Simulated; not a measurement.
# LiCl: what the settings do to the optical spectrum

How far do the settings move the optical read-outs of LiCl? The cell comes from an older database entry, whose edges can differ from later determinations, mostly by under a per cent.

Main program and level: unnamed code; DFT, PBE, plane-wave PAW, default files, scalar-relativistic, independent-particle optical response without local fields.

The database entry behind the starting cell differs from later determinations by our own check (0.1 to 0.3 % short, probably kX units), so it need not match the best structure at ambient conditions.

**1. The starting structure**

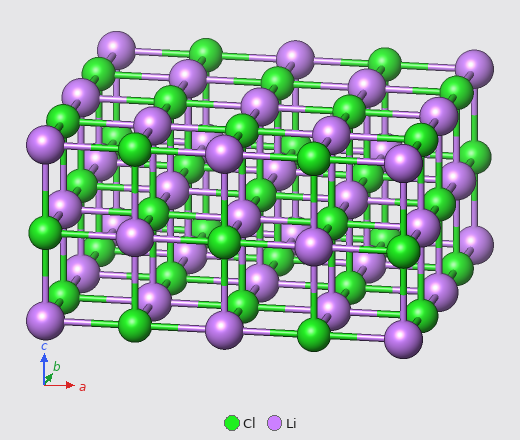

The cell as given, slightly off an axis (chlorine green, lithium purple). 2×2×1 cells are drawn. This picture shows the conventional cell, with its axes. Some periodic images of atoms are drawn too.

**2. Spectrum**

The spectrum is a sum over vertical transitions between filled and empty bands at the fixed density, so many empty bands are needed.

Input file input.yaml:

```yaml
crystal:
  lattice:
    - [0.0, 2.56477, 2.56477]
    - [2.56477, 0.0, 2.56477]
    - [2.56477, 2.56477, 0.0]
  atoms:
    - { symbol: Cl, position: [0.5, 0.5, 0.5] }
    - { symbol: Li, position: [0.0, 0.0, 0.0] }
kpoints:
  mp_grid: { grid: [8, 8, 8] }
scf:
  occupations: { method: fixed }
hamiltonian:
  xc: pbe
  pseudopotentials: { kind: paw }
output:
  optics:
    e_range: [0, 22]
    de: 0.05
    sigma: 0.15
    nscf_kmesh: { grid: [12, 12, 12] }
    bands: { spectra_wanted_up_to: 22 }
```

The run is started by

```
$ dft run input.yaml --threads 4 --pin off --max-ram 8192MiB --backend cpu --events-out ev --progress --plain --runs-dir out
```

Numbers of over 12 decimals in the logs are rounded to 6 here.

Output:

```text
[...]
Crystal: 2 atoms, lattice volume = 33.742 Å³
Basis set: ecut = 420 eV, 645 PW (Γ)
Bands: 9, of which v1, the nominal top of the filled ones, is band 5 counted from 1 (4 counted from 0)
[...]
Space group: Fm-3m (ITA 225), of the structure as read, at distance tolerance 3.2e-5 Å
k-points: 29 of 512
[...]
preconditioner: auto → none  [insulator: Δε(μ)=6.333 eV  Ē_g=14.122 eV  n_scr=8 (ndim 8)  ℏωp=18.1 eV  f_vac=0.000  ε∞_Penn≈2.6]
[...]
SCF 1 converged in 8 iterations: F = -1287.833437 eV  dr2 = 4.13e-13
[...]
SCF converged after 8 iterations
Free energy (F): -1287.833437 eV
[...]
Fermi energy:    1.704825 eV
[...]
(head of the table of spectra)
# eps_inf(xx yy zz) = 3.246713 3.246713 3.246713
# eps_inf_bands = all
# eps_inf_summed_bands(xx yy zz) = 3.235291 3.235291 3.235291
# eps_inf_completed(xx yy zz) = 3.246713 3.246713 3.246713
# k_sum = mesh_cells
# eps2_relative_error = 0.0004
# eps_inf_relative_error = 0.0037
# f_sum_n_eff(xx yy zz) = 7.364140 7.364140 7.364140 of n_electrons = 10.000000
# f_sum_n_eff_momentum_only(xx yy zz) = 9.295726 9.295726 9.295726
# n_bands = 23
# n_bands_set_by = photon_energy
# valid_up_to_ev = 31.891878
# evaluated_top_ev = 80.850000
# all_electron_strengths = true
# band_completion = completed
# lanczos_steps = 7
# wanted_up_to_ev = 22.000000
# change_inside_cells = 0.0002 (estimated)
```

Elapsed: 3.7 s, on 4 threads of Intel Xeon Platinum 8259CL at 2.50GHz (Skylake/Cascade Lake), shared host; peak memory 0.61 GiB; 13 s of CPU time.

This step gave:

| Item | Value |
| --- | --- |
| electronic dielectric constant ε∞, mean over x, y and z (by symmetry where fewer were run) | 3.247 |
| absorption onset, first axis (α over 10⁴ cm⁻¹, or the direct gap if that lies higher) | 6.328 eV |
| main peak of Im epsilon, first axis | 9.916 eV |
| least direct gap on the mesh | 6.328 eV |
| bands summed | 23 |
| spectra valid up to | 31.89 eV |
| program's estimate of the k-sum error in Im epsilon | 0.04 % |
| electrons in the f-sum | 7.364 |

The Im ε, any direction has structure finer than the step of the table below, so its rows give means over 1 eV, whole bins alone (the curve runs from 0 to 22 eV). Peaks (eV: height): 9.1: 7.51, 9.9: 8.14.

The Im ε, any direction by photon energy; means over each step:

```
photon energy (eV)  Im ε, any direction
                 5                    0
                 6               0.0464
                 7                 1.94
                 8                 4.26
                 9                 5.73
                10                 6.86
                11                 5.59
                12                 4.05
                13                 1.99
                14                0.954
                15                0.714
                16                0.723
                17                0.779
                18                0.651
                19                0.662
                20                0.662
                21                0.337
```

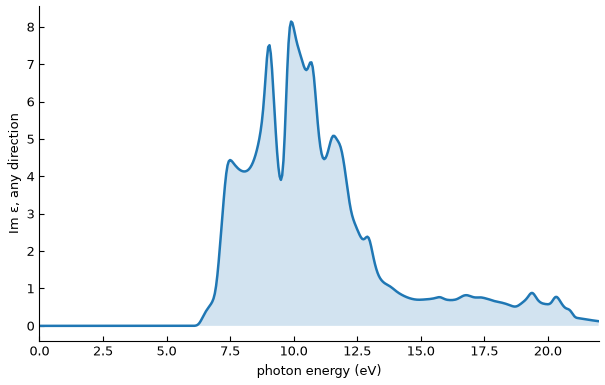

Im ε, any direction, plotted against photon energy.

**3. Sum at the mesh points, 12×12×12**

Without k·p interpolation the sum runs over the mesh points alone, as most programs do it; it is cheaper and noisier.

Edit input.yaml of step 2 so:

```diff
@@ -21,2 +21,3 @@
     nscf_kmesh: { grid: [12, 12, 12] }
+    kdotp_interpolation: "off"
     bands: { spectra_wanted_up_to: 22 }
```

Output:

```text
[...]
Crystal: 2 atoms, lattice volume = 33.742 Å³
Basis set: ecut = 420 eV, 645 PW (Γ)
Bands: 9, of which v1, the nominal top of the filled ones, is band 5 counted from 1 (4 counted from 0)
[...]
k-points: 29 of 512
[...]
SCF 1 converged in 8 iterations: F = -1287.833437 eV  dr2 = 4.13e-13
[...]
SCF converged after 8 iterations
Free energy (F): -1287.833437 eV
[...]
Fermi energy:    1.704825 eV
[...]
(head of the table of spectra)
# eps_inf(xx yy zz) = 3.247074 3.247074 3.247074
# eps_inf_bands = all
# eps_inf_summed_bands(xx yy zz) = 3.235652 3.235652 3.235652
# eps_inf_completed(xx yy zz) = 3.247074 3.247074 3.247074
# k_sum = mesh_points (output.optics.kdotp_interpolation: off)
# eps_inf_relative_error = 0.0038
# f_sum_n_eff(xx yy zz) = 7.365314 7.365314 7.365314 of n_electrons = 10.000000
# f_sum_n_eff_momentum_only(xx yy zz) = 9.295108 9.295108 9.295108
# n_bands = 23
# n_bands_set_by = photon_energy
# valid_up_to_ev = 31.891878
# evaluated_top_ev = 80.700000
# all_electron_strengths = true
# band_completion = completed
# lanczos_steps = 7
# wanted_up_to_ev = 22.000000
```

Elapsed: 2.2 s, on 4 threads; peak memory 0.37 GiB; 6.7 s of CPU time.

Read-outs, printed or worked out from the files:

```
electrons in the f-sum : 7.365
```

The sum runs over mesh points 0.18 Å⁻¹ apart with no interpolation, so peaks are partly noise of the mesh and static values carry its error.

The Im ε has structure finer than the step of the table below, so its rows give means over 1 eV, whole bins alone (the curve runs from 0 to 22 eV). Peaks (eV: height): base run 9.1: 7.51, 9.9: 8.14; sum at the mesh points, 12×12×12 8.1: 5.73, 8.7: 6.97, 9.1: 7.39, 9.9: 8.49, 10.8: 7.90, 11.8: 5.55.

The runs together. The Im ε by photon energy; means over each step:

```csv
photon energy (eV),base run,"sum at the mesh points, 12×12×12"
5,0,0
6,0.0464,0.0417
7,1.94,1.94
8,4.26,4.02
9,5.73,5.82
10,6.86,6.93
11,5.59,5.64
12,4.05,4.13
13,1.99,1.94
14,0.954,0.955
15,0.714,0.737
16,0.723,0.706
17,0.779,0.763
18,0.651,0.636
19,0.662,0.673
20,0.662,0.688
21,0.337,0.324
```

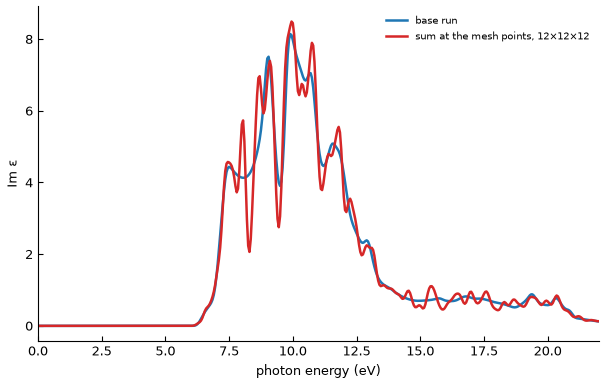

Im ε against photon energy.

ε∞ stays at 3.25 and the least direct gap stays at 6.33 eV, in 58 % of the base run's time.

**4. Norm-conserving files**

Against step 2, at the same geometry, the potentials and the cutoff change.

Another family of potentials for the same physics.

This step: DFT, PBE, plane waves, norm-conserving files, scalar-relativistic, independent-particle optical response without local fields.

Edit input.yaml of step 3 so:

```diff
@@ -14,3 +14,3 @@
   xc: pbe
-  pseudopotentials: { kind: paw }
+  pseudopotentials: { kind: nc }
 output:
@@ -21,3 +21,2 @@
     nscf_kmesh: { grid: [12, 12, 12] }
-    kdotp_interpolation: "off"
     bands: { spectra_wanted_up_to: 22 }
```

The cutoff isn't typed and follows the default for these files.

Output:

```text
[...]
Crystal: 2 atoms, lattice volume = 33.742 Å³
Basis set: ecut = 1034.032677 eV, 2637 PW (Γ)
Bands: 9, of which v1, the nominal top of the filled ones, is band 5 counted from 1 (4 counted from 0)
[...]
k-points: 29 of 512
[...]
SCF 1 converged in 6 iterations: F = -646.755895 eV  dr2 = 1.30e-8
[...]
SCF converged after 6 iterations
Free energy (F): -646.755895 eV
[...]
Fermi energy:    1.662638 eV
[...]
(head of the table of spectra)
# eps_inf(xx yy zz) = 3.255762 3.255762 3.255762
# eps_inf_bands = all
# eps_inf_summed_bands(xx yy zz) = 3.246592 3.246592 3.246592
# eps_inf_completed(xx yy zz) = 3.255762 3.255762 3.255762
# k_sum = mesh_cells
# eps2_relative_error = 0.0005
# eps_inf_relative_error = 0.0037
# f_sum_n_eff(xx yy zz) = 7.501298 7.501298 7.501298 of n_electrons = 10.000000
# f_sum_n_eff_momentum_only(xx yy zz) = 9.621418 9.621418 9.621418
# n_bands = 24
# n_bands_set_by = photon_energy
# valid_up_to_ev = 33.263994
# evaluated_top_ev = 82.500000
# band_completion = completed
# lanczos_steps = 9
# wanted_up_to_ev = 22.000000
# change_inside_cells = 0.0001 (estimated)
```

Elapsed: 5.9 s, on 4 threads; peak memory 0.72 GiB.

Read-outs, printed or worked out from the files:

| Property | Result |
| --- | --- |
| electronic dielectric constant ε∞, mean over x, y and z (by symmetry where fewer were run) | 3.256 |
| main peak of Im epsilon, first axis | 9.920 eV |
| bands summed | 24 |
| spectra valid up to | 33.26 eV |
| program's estimate of the k-sum error in Im epsilon | 0.05 % |
| electrons in the f-sum | 7.501 |

The Im ε has structure finer than the step of the table below, so its rows give means over 2 eV, whole bins alone (the curve runs from 0 to 22 eV). Peaks (eV: height): base run 9.1: 7.51, 9.9: 8.14; norm-conserving files 9.1: 7.51, 9.9: 8.18.

The runs together. Im ε against photon energy; means over each step:

```csv
photon energy (eV),base run,norm-conserving files
4,0,0
6,0.188,0.187
8,4.36,4.34
10,6.49,6.52
12,3.79,3.82
14,1.06,1.07
16,0.739,0.753
18,0.652,0.670
20,0.642,0.665
```

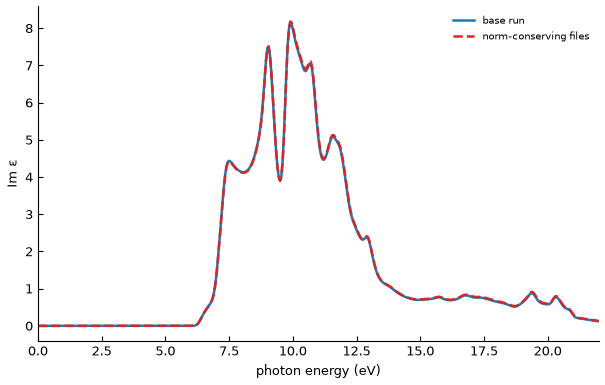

Im ε, plotted against photon energy.

ε∞ goes from 3.25 to 3.26, the least direct gap stays at 6.33 eV, the onset stays at 6.33 eV and the main peak stays at 9.92 eV, at 1.6 times the base run's time.

**5. Cost and result**

Times are for 4 threads of Intel Xeon Platinum 8259CL at 2.50GHz (Skylake/Cascade Lake), shared host. The runs compared:

```
no.                                                 run  electronic dielectric constant ε∞, mean over x, y and z (by symmetry where fewer were run)  least direct gap on the mesh (eV)   time  memory (GiB)
  1                                            spectrum                                                                                       3.247                              6.328  3.7 s          0.61
  2  sum at the mesh points, 12×12×12 (k not converged)                                                                                       3.247                              6.328  2.2 s          0.37
  3                               norm-conserving files                                                                                       3.256                              6.328  5.9 s          0.72
```

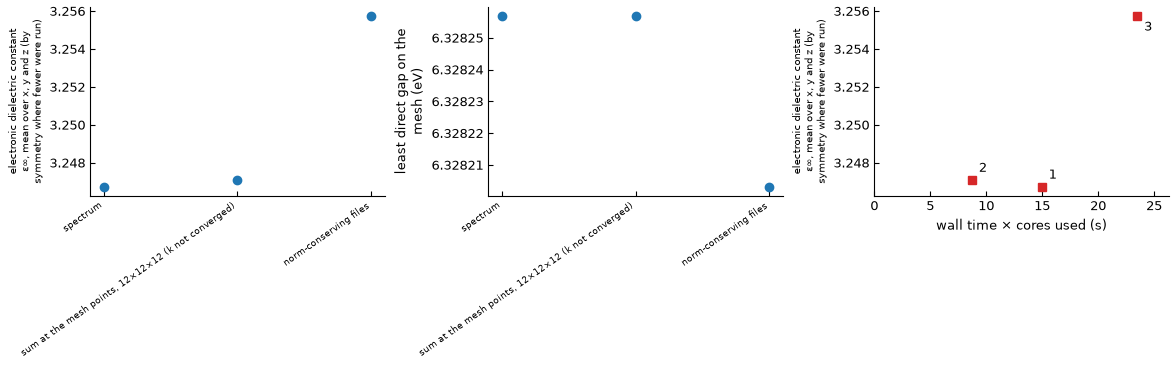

The series as plots; the last panel sets the first result against cost, with the runs numbered as in the table.

**6. Summary of results**

```
electronic dielectric constant ε∞, mean over x, y and z (by symmetry where fewer were run) (independent particles) : 3.25
absorption onset, first axis (α over 10⁴ cm⁻¹, or the direct gap if that lies higher)                              : 6.33 eV
main peak of Im epsilon, first axis                                                                                : 9.92 eV
```

ε∞ changes by under 1 % in “norm-conserving files” and “sum at the mesh points, 12×12×12”. Absorption passes 10⁴ cm⁻¹ from the direct gap on, 6.33 eV, in the ultraviolet, so the visible is passed. Excitons and phonon-assisted transitions are missing, and so are local fields; PBE gaps are as a rule too small, which pulls the onset down and ε∞ up. In the base run ε includes the program's bounded estimate of what the bands above those summed add.

[Logs are printed without paths, hosts, clocks, repeated set-up lines and the standing remarks that a program may print on its own settings, such as how far it seeks lower states.]

[Hosts, paths, dates, database ids (printed as entryN), source tags and the programs' standing remarks are cut or masked in the printed files.]
